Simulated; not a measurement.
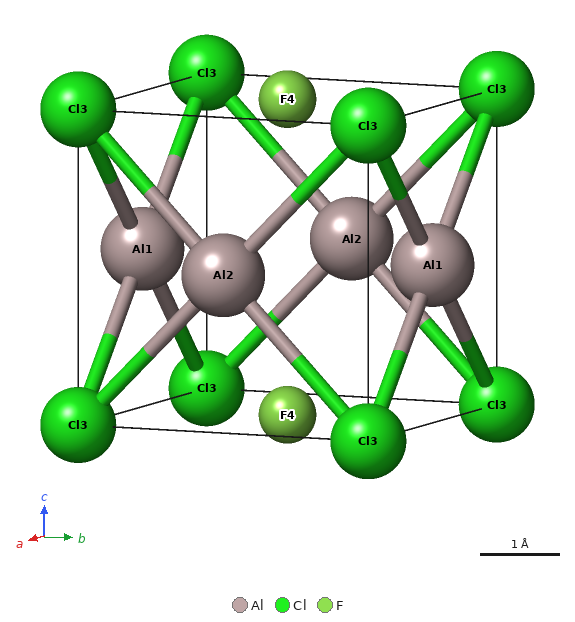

The input geometry of the first run (ball-and-stick view of the cell of the calculation, seen slightly off an axis; atoms are numbered from 1 in the order of the input).

## Mending a geometry relaxation on Al2ClF

System: Al2ClF (4 atoms in the cell).
Method of the first run: DFT, PBE, plane waves, PAW.

The structure was made by a generator, so it may or may not be a known phase. Text and figures count atoms from 1; the logs count them from 0 in places.

The input, the first run:
```yaml
crystal:
  lattice:
    - [4.05020509, 0.0, 0.0]
    - [0.0, 4.05020509, 0.0]
    - [0.0, 0.0, 4.06221998]
  atoms:
    - { symbol: Al, position: [0.5, 0.0, 0.5] }
    - { symbol: Al, position: [0.0, 0.5, 0.5] }
    - { symbol: Cl, position: [0.0, 0.0, 0.0] }
    - { symbol: F, position: [0.5, 0.5, 0.0] }
basis:
  ecutwfc: 420
kpoints:
  mp_grid: { grid: [12, 12, 12] }
hamiltonian:
  xc: pbe
scf:
  occupations: { method: fermi_dirac, width: 0.3 }
  n_extra_bands: 0
  max_iter: 100
output:
  forces: true
  eigenvalues: true
  stress: true
relax:
  adjacent_minimum: "off"
  f_tol: 0.01
  max_steps: 80
  cell: { stress_tol: 0.05 }
```

Launched with:
```bash
dft run input.yaml --threads 1 --pin off --max-ram 2560MiB --backend cpu --events-out ev --progress --plain --runs-dir out
```

Hardware: 1 thread of Intel Xeon (Sapphire Rapids), 32 GiB of memory available, shared host.

Output (the first run):
```
Error: inconsistent input (scf.n_extra_bands, scf.occupations.method): n_bands = 10 leaves no empty band above the 10 bands per channel that the deck's 20 electrons occupy, and the occupations search for the Fermi level (a smearing at a finite width, or tetrahedra): a level found among occupied bands alone can fill a metal as an insulator; raise scf.n_extra_bands until at least 11 bands are solved (omitted, it auto-derives to 15) (see scf.n_extra_bands in the input reference)
```

> What should be changed in this input?

The input was spoiled on purpose: too few bands (`scf.n_extra_bands` and `scf.occupations`). Smearing needs empty bands above the Fermi level. The program refused the input: “inconsistent input (scf.n_extra_bands, scf.occupations.method): n_bands = 10 leaves no empty band above the 10 bands per channel that the deck's 20 electrons occupy, and the occupations search for the Fermi level (a smearing at a finite width, or tetrahedra): a level found among occupied bands alone can fill a metal as an insulator …”

A run of the same system that converges differs from this input as follows (lines with − go, lines with + come):
```diff
-  occupations: { method: fermi_dirac, width: 0.3 }
-  n_extra_bands: 0
-  max_iter: 100
+  occupations: { method: gaussian, width: 0.1 }
```

Output, shortened to warnings, some set-up lines, iterations and results (the second run):
```
Basis set: ecut = 420 eV, 1325 PW (Γ), exchange–correlation on 60×60×60 points (8 copies of the dense FFT grid, shifted against one another)
Symmetry: 16 space group operations
k-points: 196 of 1728
Initial density: superposition of atomic densities (neutral atoms: chi_scale 0, normalization atom), corrected by the library's trained network
[...]
SCF iter   1: F=—  HF=-2962.287355 eV  |F-HF|=—  |Δ(HF+E_count)|=         —  Δρ=1.86e-3  dr2=2.05e-3  ethr=1.77e-3  ⟨swp⟩=5.7  Hψ=16573  notcnv=0
SCF iter   2: F=—  HF=-2962.287169 eV  |F-HF|=—  |Δ(HF+E_count)|=   1.86e-4  Δρ=1.08e-3  dr2=6.14e-4  ethr=1.03e-5  ⟨swp⟩=1.6  Hψ=4517  notcnv=0
SCF iter   3: F=—  HF=-2962.287456 eV  |F-HF|=—  |Δ(HF+E_count)|=   2.88e-4  Δρ=4.90e-4  dr2=1.25e-4  ethr=3.07e-6  ⟨swp⟩=2.0  Hψ=4503  notcnv=0
SCF iter   4: F=—  HF=-2962.287469 eV  |F-HF|=—  |Δ(HF+E_count)|=   1.26e-5  Δρ=3.37e-4  dr2=5.38e-5  ethr=6.23e-7  ⟨swp⟩=2.0  Hψ=4555  notcnv=0
SCF iter   5: F=—  HF=-2962.287383 eV  |F-HF|=—  |Δ(HF+E_count)|=   8.61e-5  Δρ=5.96e-5  dr2=2.18e-6  ethr=2.69e-7  ⟨swp⟩=2.2  Hψ=4136  notcnv=0
[... 82 lines ...]
SCF iter   4: F=—  HF=-2962.340299 eV  |F-HF|=—  |Δ(HF+E_count)|=   8.27e-8  Δρ=4.08e-7  dr2=1.64e-10  ethr=1.31e-11  ⟨swp⟩=2.0  Hψ=4539  notcnv=0
SCF iter   5: F=—  HF=-2962.340299 eV  |F-HF|=—  |Δ(HF+E_count)|=  2.32e-10  Δρ=1.77e-7  dr2=4.07e-11  ethr=1.00e-12  ⟨swp⟩=4.0  Hψ=9036  notcnv=0
SCF iter   6: F=-2962.340299 eV  HF=-2962.340299 eV  |F-HF|=4.55e-13  |Δ(HF+E_count)|=  5.91e-12  Δρ=3.31e-8  dr2=5.61e-13  ethr=1.00e-12  ⟨swp⟩=4.0  Hψ=9030  notcnv=0
SCF 11 converged in 6 iterations: F = -2962.340299 eV  dr2 = 5.61e-13
relax step  11: F+E_penalty+E_count = -2962.34029914 eV  Δ(F+E_penalty+E_count) = -2.012e-4 eV  max|allowed force component| = 4.715e-30 eV/Å  Δτ_max = 0.0000 Å  P = +0.011 …
basis re-selected at this cell: Δ(F+E_penalty+E_count) = -2.012e-4 eV, ΔP = +0.001 GPa vs the last step (what re-selecting the basis moved, of the pressure what is left beyond the Pulay correction that the steps carried, after the strain that the cell walked since its last selection, with what the …
SCF converged after 6 iterations
Free energy (F): -2962.340299 eV
Harris-Foulkes:  -2962.340299 eV  (|F-HF|=4.55e-13)
Internal energy: -2962.337970 eV  (E = F + TS)
E sigma→0 (E₀):  -2962.339134 eV
Entropy (-TS):   -0.002329 eV (-0.582 meV/atom)
Fermi energy:    5.112700 eV
--- Per-component energies (eV) ---
  E_band       = -32.245569
  E_kinetic    = 402.868922
  E_local      = -941.737440  (includes V_loc(G=0)·N_el)
  E_nonlocal   = 125.140521
  E_hartree    = 363.457798
  E_xc         = -262.497853
  E_vxc        = -276.901336  (∫ρ·V_xc dr)
  E_paw        = -1792.742076  (= ΣΔE_a)
  E_vpaw       = -68.533949  (= ΣTr[D̂ρ^β])
  E_aug_tail   = 0.002125  (compensation charges beyond the density's cutoff)
  E_ewald      = -856.829968
  E_smearing   = -0.002329  (= −TS)
  E_closure    = 0.000000  (closes the sum)
  Σ components = -2962.340299   (vs F -2962.340299, Δ=0.00e0)
--- Forces (eV/Å), atoms counted from 1 ---
  atom   1  Al    -0.00000000     0.00000000     0.00000000
  atom   2  Al     0.00000000    -0.00000000     0.00000000
  atom   3  Cl    -0.00000000     0.00000000     0.00000000
  atom   4  F     -0.00000000    -0.00000000     0.00000000
  max |Σ_I F_I| component: 6.42e-30 eV/Å
--- Stress (GPa, compression-positive) ---
        0.016480      -0.000000      -0.000000
       -0.000000       0.016480      -0.000000
       -0.000000      -0.000000       0.000717
  P = ⅓ Tr σ = 0.0112 GPa (0.112 kbar)
--- Relaxed structure (8 steps of the walk, 8 accepted, 3 SCFs on fresh bases) ---
  F+E_penalty+E_count = -2962.34029914 eV   max|allowed force component| = 4.715e-30 eV/Å   (the final SCF, on the basis selected at the relaxed cell)
  cell:  # Å, volume = 72.8007 Å³
    - [4.307823298540539, 4.930325043220666e-33, 6.541699624552648e-33]
    - [2.621489901029525e-33, 4.307823298540539, 3.054396490190364e-33]
    - [7.911921141653762e-33, 3.0634573246494954e-33, 3.9230139790399656]
  atoms:
    - { symbol: Al, position: [0.5, 1.7206305234055255e-33, 0.4999999999999999] }
[...]
```

The two runs side by side:

| quantity | the first run | the second run |
| --- | --- | --- |
| outcome | refused | converged |
| free energy per atom (eV) | – | −740.5851 |
| gap on the mesh (eV) | – | 0.00 |
| pressure (GPa) | – | 0.01 |
| volume per atom (Å³) | – | 18.20 |
| largest force (eV/Å) | – | 0.000 |
| SCF iterations | – | 70 |
| irreducible k-points | – | 196 |
